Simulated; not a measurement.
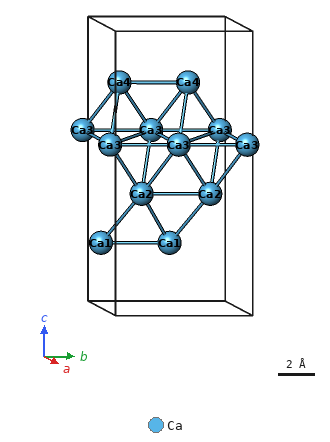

**Figure 1.** The structure as given in the input (ball-and-stick view of the 1 × 2 repeat of the cell, with the vacuum cut short, seen slightly off an axis; atoms are numbered from 1 in the order of the input). An atom can appear more than once, as a periodic image. Near neighbours in the periodic cell (some may lie outside the picture): Ca has 9 Ca at 3.79 to 4.20 Å; Ca has 12 Ca at 3.79 to 4.20 Å.

**Single-point calculation, with input and output: Ca**

The run: single-point calculation of Ca (slab, 4 atoms in the cell). Method and program: DFT PBE, scalar-relativistic, plane waves, PAW, no spin polarisation.

The structure derives from a Materials Project entry. It belongs to a series of runs on one base structure; here: clean surface. Figures and captions count atoms from 1; the log counts them from 0 in places.

### Input
```yaml
crystal:
  lattice:
    - [3.84607396, 0.0, 0.0]
    - [1.54904242, 3.52033415, 0.0]
    - [0.0, 0.0, 27.5497228951]
  atoms:
    - { symbol: Ca, position: [0.1354587202, 0.1354587198, 0.3266820517] }
    - { symbol: Ca, position: [0.5590978706, 0.5590978694, 0.4422273506] }
    - { symbol: Ca, position: [0.9449567323, 0.9449567302, 0.5568402934] }
    - { symbol: Ca, position: [0.3279015514, 0.3279015506, 0.6682050935] }
basis:
  ecutwfc: 420.0
  fft_grid_basis: typed
kpoints:
  mp_grid: { grid: [24, 24, 1] }
hamiltonian:
  xc: pbe
  pseudopotentials: { kind: paw }
scf:
  occupations: { method: gaussian, width: 0.1 }
output:
  forces: true
  eigenvalues: true
  band_densities:
    - { e_range: [-2.0, -1.0] }
    - { e_range: [-1.0, -0.5] }
    - { e_range: [-0.5, -0.25] }
    - { e_range: [-0.25, 0.0] }
    - { e_range: [0.0, 0.25] }
    - { e_range: [0.25, 0.5] }
    - { e_range: [0.5, 1.0] }
    - { e_range: [1.0, 1.5] }
  band_residual_tolerance: 1.0e-05
  write_potential: true
  elf: true
  write_density: true
  volumetric_format: npy
efield:
  axis: 3
  dipole_correction: true
  ramp_width: 0.04
checkpoint:
  read: start.run
  write: ck
  compress: false
  write_wavefunctions: false
  write_every: 100000
```

Command:
```bash
dft run input.yaml --threads 1 --pin off --max-ram 2211MiB --backend cpu --events-out ev --progress --plain --runs-dir out
```

### Output
```
Engine: dft, aarch64-unknown-linux-gnu
Pseudopotentials: kind: paw
Pseudopotential: Ca, paw, valence charge 10, recommended cutoff 420 eV (normal), Ca.paw
Functional definition: PBE
  parameter kappa = 0.804
  parameter beta = 0.06672455060314922
  exchange = pbe_x(kappa = kappa, mu = beta*pi^2/3)
  correlation = pbe_c(beta = beta)
Crystal: 4 atoms, lattice volume = 373.009 Å³
Basis set: ecut = 420 eV, 7281 PW (Γ), exchange–correlation on 54×54×384 points (8 copies of the dense FFT grid, shifted against one another)
Bands: 24, of which v1, the nominal top of the filled ones, is band 20 counted from 1 (19 counted from 0)
Symmetry: 2 space group operations
Space group: Cm (ITA 8), of the structure as read, at distance tolerance 7.2e-5 Å
k-points: 157 of 576 (time reversal used)
Non-local potential: Ca, projectors of the file, l = 0: 3, l = 1: 2, l = 2: 2
PAW form: soft (Blöchl's): semilocal exchange-correlation on the pseudo side does not see the compensation charge
PAW one-centre angular grid: Ca, 110 points (default); XC on 64 Gauss nodes
Initial density: read from a saved state, or passed on in memory by an earlier SCF of this step, an earlier step, the calling program or the single point that the run made first
Stability of the state it starts from, as read at its close in the unpolarized treatment: not read negative (Ritz values of 1 − χ₀K, real part plus size of imaginary part, from 0.91 to 0.94, by its mixing steps under the symmetry group of the SCF that read it)
Initial wavefunctions: pseudopotential atomic-orbital guess
Functional: x = pbe(κ = 0.804, μ = 0.2195149727645171), c = pbe(β = 0.06672455060314922)
iter 1 solved again at ethr=1.76e-5 eV; its pass at ethr=3.10e-3 eV (dr2=7.04e-3 eV) is discarded
SCF iter   1: F=—  HF=-7266.624800 eV  |F-HF|=—  |Δ(HF+E_count)|=         —  Δρ=3.09e-4  dr2=7.19e-3  ethr=1.76e-5  p=0.003 e·Å  D=1.23e-3 V/Å  ΔV_dip=-0.03 eV  dr2_dipole=2.37e-4  V_vac-E_F(+/−)=2.92/2.96 eV  ⟨swp⟩=4.0  Hψ=32345  notcnv=0
efield: sawtooth ramp at fractional position 0.9800 (handed on by an earlier solve), width 0.0400; the density the first Hamiltonian is built on has a dipole p = 0.003 e·Å; the dipole correction subtracts the counter field D = 1.23e-3 V/Å, which shifts the + side's vacuum level by -0.03 eV against the − side's; the planar-averaged density in the ramp window peaks in size at 3.8e-7 e/Å³
preconditioner: auto → LDOS  [metal: Δε(μ)=0.003 eV  Ē_g=1.891 eV  σ=0.100 eV  W_gap=0.02  n_scr=36 (ndim 8)  ℏωp=5.4 eV  f_vac=0.479  D(μ)=6.76/eV (n_scr^D=26)  β→1.0]
SCF iter   2: F=—  HF=-7266.624457 eV  |F-HF|=—  |Δ(HF+E_count)|=   3.43e-4  Δρ=1.01e-4  dr2=9.77e-5  ethr=1.76e-5  p=0.003 e·Å  D=1.27e-3 V/Å  ΔV_dip=-0.04 eV  dr2_dipole=2.07e-7  V_vac-E_F(+/−)=2.91/2.94 eV  ⟨swp⟩=1.4  Hψ=3865  notcnv=0
SCF iter   3: F=—  HF=-7266.624641 eV  |F-HF|=—  |Δ(HF+E_count)|=   1.84e-4  Δρ=7.44e-5  dr2=1.24e-4  ethr=2.44e-7  p=0.003 e·Å  D=1.26e-3 V/Å  ΔV_dip=-0.03 eV  dr2_dipole=2.25e-7  V_vac-E_F(+/−)=2.90/2.94 eV  ⟨swp⟩=2.0  Hψ=5435  notcnv=0
SCF iter   4: F=—  HF=-7266.624635 eV  |F-HF|=—  |Δ(HF+E_count)|=   6.18e-6  Δρ=3.53e-5  dr2=6.78e-6  ethr=2.44e-7  p=0.003 e·Å  D=1.26e-3 V/Å  ΔV_dip=-0.03 eV  dr2_dipole=3.57e-9  V_vac-E_F(+/−)=2.90/2.93 eV  ⟨swp⟩=2.0  Hψ=5175  notcnv=0
SCF iter   5: F=—  HF=-7266.624633 eV  |F-HF|=—  |Δ(HF+E_count)|=   1.54e-6  Δρ=5.47e-6  dr2=2.86e-7  ethr=1.70e-8  p=0.003 e·Å  D=1.26e-3 V/Å  ΔV_dip=-0.03 eV  dr2_dipole=2.00e-8  V_vac-E_F(+/−)=2.90/2.93 eV  ⟨swp⟩=2.0  Hψ=5248  notcnv=0
SCF iter   6: F=-7266.624634 eV  HF=-7266.624634 eV  |F-HF|=1.53e-8  |Δ(HF+E_count)|=   8.99e-8  Δρ=2.28e-6  dr2=4.86e-8  ethr=2.50e-10  p=0.003 e·Å  D=1.25e-3 V/Å  ΔV_dip=-0.03 eV  dr2_dipole=4.07e-10  V_vac-E_F(+/−)=2.90/2.93 eV  ⟨swp⟩=23.6  Hψ=34067  notcnv=0
SCF 1 converged in 6 iterations: F = -7266.624634 eV  dr2 = 4.86e-8
  greatest PAW one-centre occupation: 0.996 electrons in one spin orbital (limit 2), on the Ca atom at site 3 (counted from 0), in its partial waves of l = 0
```

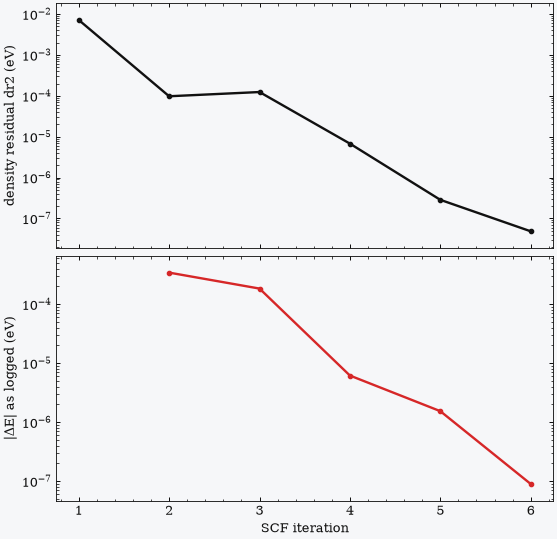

**Figure 2.** Convergence of the self-consistent field: density residual dr2 and size of the energy change against the SCF iteration. The residual falls almost steadily, with no more than small rises.

```
NSCF: frozen V_eff on 157 k-points
efield: sawtooth ramp at fractional position 0.9800 (kept from the solve that this one continues, or follows in the run), width 0.0400; the density the first Hamiltonian is built on has a dipole p = 0.003 e·Å; the dipole correction subtracts the counter field D = 1.25e-3 V/Å, which shifts the + side's vacuum level by -0.03 eV against the − side's; the planar-averaged density in the ramp window peaks in size at 3.6e-7 e/Å³
NSCF: frozen V_eff on 4 k-points
efield: sawtooth ramp at fractional position 0.9800 (kept from the solve that this one continues, or follows in the run), width 0.0400; the density the first Hamiltonian is built on has a dipole p = 0.003 e·Å; the dipole correction subtracts the counter field D = 1.25e-3 V/Å, which shifts the + side's vacuum level by -0.03 eV against the − side's; the planar-averaged density in the ramp window peaks in size at 3.6e-7 e/Å³
WARN: The output density's exchange-correlation potential varies sharply where the density is thin. Do not read a vacuum level from v_tot or v_xc, or from such a field of the output density. On a cell that repeats whose density bears no net charge and no dipole along the vacuum's axis use v_es (v_loc + v_h of the components); under efield.dipole_correction with no amplitude use v_es + v_field, which holds any external_charges[].barrier, or the levels of the report's work_function block, which leave it out; under a non-zero efield.amplitude the vacuum is tilted and has no level; on a cell that repeats and bears such a dipole with no correction it is tilted too, and efield.dipole_correction with no amplitude gives each side of its ramp a level where efield: is served; in a cell that repeats whose density bears a net charge (total_charge, or a fill off its count) it is curved and has none; of a slab under crystal.periodic whose density bears no net charge use v_es, which has a level on each side, short of where the two are joined; of another it falls or rises all the way out and has none; of a slab beside external_charges read slab_vacuum_level instead, which it has where they leave it neutral. The grid or the basis barely resolves most such structure, and the values can differ between equally converged runs; as a rule a tighter scf.convergence.dr2_threshold does not remove it. Where the density itself ripples (under the LDA too) a higher basis.ecutwfc lessens it. The files hold the spikes' plane waves up to the density's cutoff. Files: v_tot_of_output_density and the like, and their columns of v_z.tsv (output.write_potential); v_xc_of_output_density and the like, and their columns of v_comp_z.tsv (output.write_potential_components). Measured: with its Gaussian average of σ = 0.25 Å subtracted twice, the exchange-correlation potential is over 0.1 eV at 4245 of the grid points where the equally averaged density (valence and model cores) is under 1e-3 e/Å³, and 0.989 eV at the most among them, at an averaged density of 7.6e-8 e/Å³. The input density's (outcome.potential() and, of a run that writes arrays, v_tot and v_xc) is over 0.1 eV, so measured, at 2 points of its own thin density, 0.117 eV at the most. See output.write_potential in the manual, Limitations
SCF converged after 6 iterations
Free energy (F): -7266.624634 eV
Harris-Foulkes:  -7266.624634 eV  (|F-HF|=1.53e-8)
Internal energy: -7266.590664 eV  (E = F + TS)
E sigma→0 (E₀):  -7266.607649 eV
Entropy (-TS):   -0.033969 eV (-8.492 meV/atom)
Fermi energy:    0.777618 eV
Dipole field:    D = 0.001274 V/Å  (p = 0.002626 e·Å, saw-weighted, corrected)
Work function:   Φ+ = 2.8969 eV   Φ− = 2.9320 eV
Levels:          The Fermi level and band energies are counted from a zero that moves with the ramp; work functions are not
--- Per-component energies (eV) ---
  E_band       = -876.290289
  E_kinetic    = 1100.289625
  E_local      = -18543.849900  (includes V_loc(G=0)·N_el)
  E_nonlocal   = 254.635021
  E_hartree    = 8623.173994
  E_xc         = -542.340160
  E_vxc        = -675.876561  (∫ρ·V_xc dr)
  E_paw        = -3432.892314  (= ΣΔE_a)
  E_vpaw       = -257.815956  (= ΣTr[D̂ρ^β])
  E_aug_tail   = -0.000024  (compensation charges beyond the density's cutoff)
  E_efield     = 0.000002  (sawtooth field / dipole correction)
  E_vefield    = 0.002125  (∫n·V_field dr)
  E_ewald      = 5274.393092
  E_smearing   = -0.033969  (= −TS)
  E_closure    = 0.000000  (closes the sum)
  Σ components = -7266.624634   (vs F -7266.624634, Δ=0.00e0)
--- Forces (eV/Å), atoms counted from 1 ---
  atom   1  Ca     0.01132833     0.00739178     0.11397724
  atom   2  Ca    -0.01454658    -0.00949170    -0.09441989
  atom   3  Ca    -0.00488782    -0.00318932    -0.01058014
  atom   4  Ca     0.00810714     0.00528994    -0.00899084
  max |Σ_I F_I| component: 1.36e-5 eV/Å
--- Band table (eV; the first three rows and the last of 157) ---
  k-point 0: bands = ["-41.7515", "-41.6975", "-41.3303", "-41.2741", "-22.7876", "-22.7413", "-22.6542", "-22.6440", "-22.6005", "-22.5929", "-22.3419", "-22.2680", "-22.2570", "-22.2514", "-22.2112", "-22.1991", "-3.1081", "-2.6061", "-1.7741", "-0.7948", "0.7180", "1.1620", "1.6744", "2.2964"]
  k-point 1: bands = ["-41.7513", "-41.6974", "-41.3302", "-41.2740", "-22.7874", "-22.7411", "-22.6552", "-22.6448", "-22.6015", "-22.5937", "-22.3416", "-22.2694", "-22.2568", "-22.2521", "-22.2121", "-22.1999", "-3.0839", "-2.5824", "-1.7510", "-0.7721", "0.7241", "1.1725", "1.6802", "2.2917"]
  k-point 2: bands = ["-41.7510", "-41.6971", "-41.3298", "-41.2737", "-22.7868", "-22.7405", "-22.6585", "-22.6468", "-22.6050", "-22.5955", "-22.3406", "-22.2734", "-22.2568", "-22.2536", "-22.2151", "-22.2020", "-3.0117", "-2.5119", "-1.6825", "-0.7047", "0.7421", "1.2028", "1.6964", "2.2736"]
  k-point 156: bands = ["-41.7406", "-41.6866", "-41.3192", "-41.2632", "-22.7706", "-22.7547", "-22.7235", "-22.7047", "-22.6919", "-22.6384", "-22.3670", "-22.3248", "-22.3069", "-22.3012", "-22.2495", "-22.2487", "-0.0542", "0.2256", "0.4221", "0.5282", "0.7493", "0.9747", "1.0949", "1.6119"]
--- Band densities, each state counted as filled ---
  window                                       electrons  max residual (eV)  cut levels
  e_range: [-2, -1]                             2.288194             3.5e-9           0
  e_range: [-1, -0.5]                           1.701389             3.5e-9           0
  e_range: [-0.5, -0.25]                        0.826389             3.5e-9           0
  e_range: [-0.25, 0]                           1.131944             3.6e-7           0
  e_range: [0, 0.25]                            1.795139             7.1e-7           0
  e_range: [0.25, 0.5]                          1.805556             6.3e-7           0
  e_range: [0.5, 1]                             5.468750             9.4e-7           0
  e_range: [1, 1.5]                             3.493056             1.1e-6           0
```

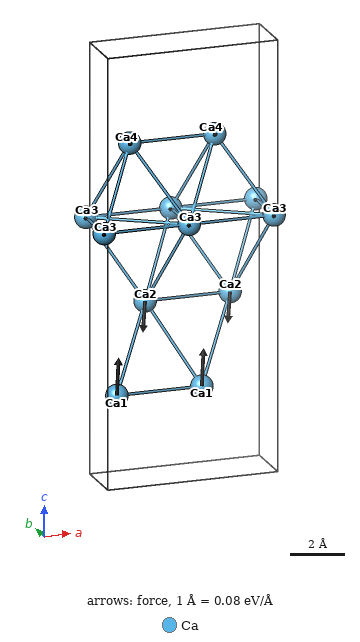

**Figure 3.** Forces on the atoms as black arrows (ball-and-stick view of the 2 × 1 repeat of the cell, with the vacuum cut short, seen slightly off an axis; atoms are numbered from 1 in the order of the input). The largest act on Ca1 (0.11 eV/Å); Ca2 (0.10 eV/Å). The geometry is not a stationary point of this energy.

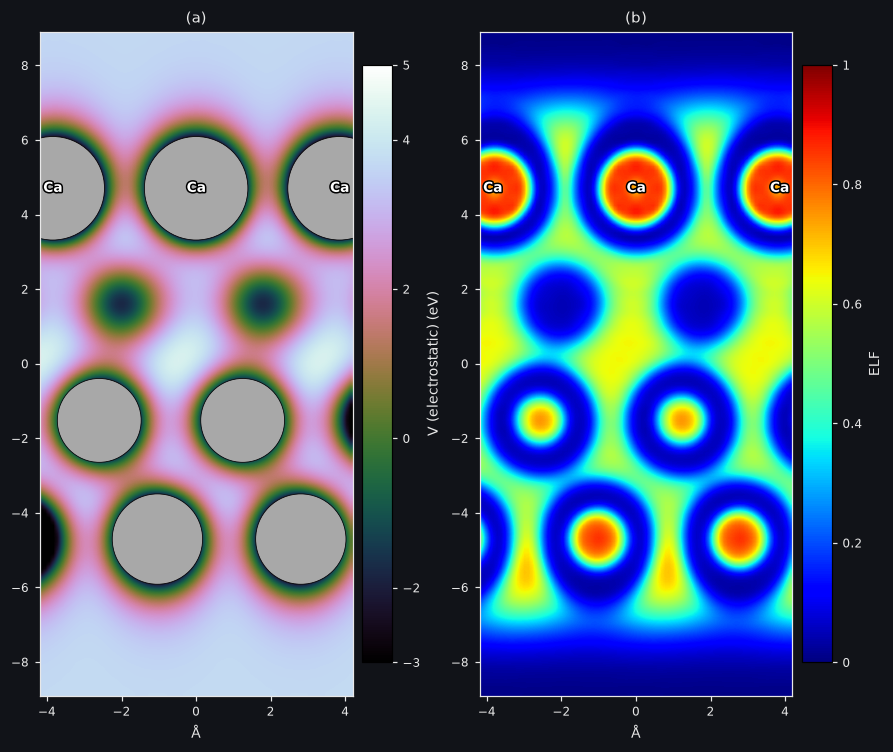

**Figure 4.** (a) electrostatic potential energy of an electron; (b) ELF on the (100) plane of the calculation cell, a cut from vacuum to vacuum. Grey discs, where drawn, cover atomic cores. The section cuts through Ca sites. Ca–Ca (3.85 Å): the ELF is about 0.45 at the midpoint, as expected for metallic bonding. The strong features right at Ca lie inside the PAW spheres (semicore, d or f shells) and say nothing about bonding. In a PAW calculation such maps are meaningful between the atoms, not at the nuclei.

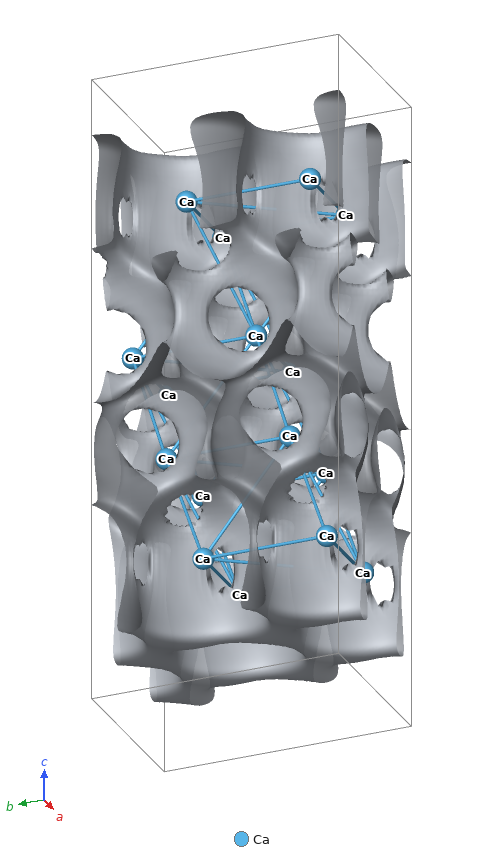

**Figure 5.** Isosurface of the electron localisation function at 0.5 (grey), seen at an oblique angle. Only the valence region is drawn (cores and ρ < 0.01 e/Å³ removed). Sticks mark near contacts. Profiles from the grid: Ca–Ca (3.79 Å): the ELF is about 0.30 at the midpoint; no localised pair between them. Ca–Ca (3.85 Å): the ELF is about 0.45 at the midpoint, as expected for metallic bonding.

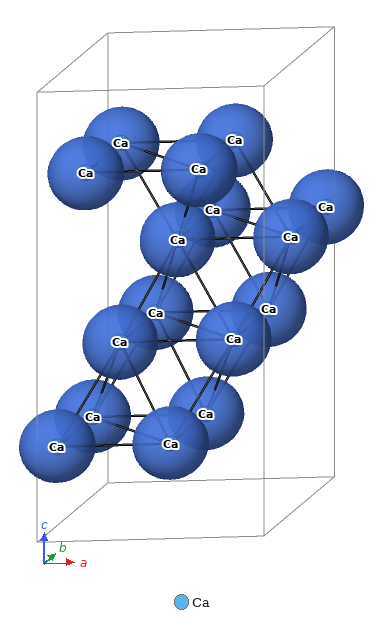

**Figure 6.** Isosurface of the valence electron density at 0.1 e/Å³ (blue), seen slightly off an axis. Sticks mark near contacts. At this value the density breaks into separate islands; it holds about 80 % of the electrons treated as valence (semicore included). It is pinched off along the Ca–Ca (3.79 Å), Ca–Ca (3.85 Å), Ca–Ca (3.94 Å) and Ca–Ca (4.02 Å) contacts. On the grid the lowest density along these lines, outside the cores, is 0.05 e/Å³ (Ca–Ca, 3.79 Å), 0.06 e/Å³ (Ca–Ca, 3.85 Å), 0.06 e/Å³ (Ca–Ca, 3.94 Å) and 0.05 e/Å³ (Ca–Ca, 4.02 Å).

### Key numbers

```csv
quantity,value
outcome,converged
electrons treated,40
free energy,−7266.6246 eV
"work function, top face",2.90 eV
"work function, bottom face",2.93 eV
Fermi energy,0.778 eV
gap on the k-point mesh,none (metallic)
work function (upper face),2.90 eV
largest force (length of the vector),0.115 eV/Å
hardware,"1 thread of Arm Neoverse V1, 112 GiB of memory available, shared host"
wall time,6 min
peak memory,1.5 GiB
```

### Notes

Warnings of the run: the exchange-correlation potential is rough where the density is thin.
